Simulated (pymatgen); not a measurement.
# How thermal motion changes the powder pattern of BaZn₂P₂

BaZn₂P₂ in the tetragonal space group I4/mmm; a = 4.019 Å and c = 13.228 Å. The lines were computed for Cu Kα radiation (1.5418 Å) by kinematic theory, once with the atoms at rest and then with B factors that average 0.27 Å², 0.53 Å² and 1.07 Å². Each pattern is scaled to its strongest line; the right panel compares each line with its height for atoms at rest, relative to the line at the lowest angle.

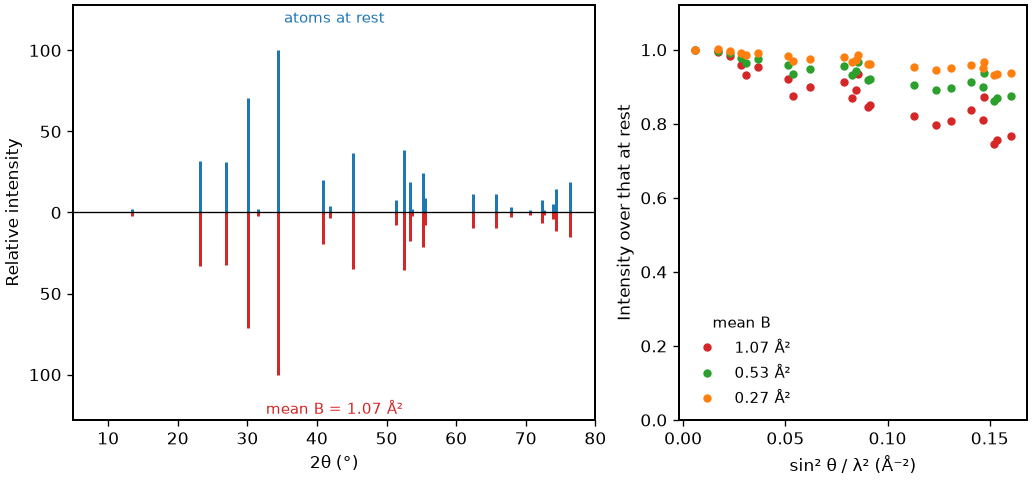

Thermal motion leaves every line where it is and weakens it by exp(−2B sin² θ/λ²), the more the higher the angle. (312) at 76.29°, the line at the highest angle that all runs share, keeps 77 % of its intensity when B averages 1.07 Å², measured against (002) at 13.39°. The formula with that mean B gives 72 %. The difference comes from the atoms' unlike B factors, which weigh differently in each line.

Wall times of the underlying runs (pymatgen, X-ray powder pattern, BaZn2P2): 4 runs, 2 to 2.2 s each, on 1 thread of AMD EPYC 9R14 (Zen 4), shared host.
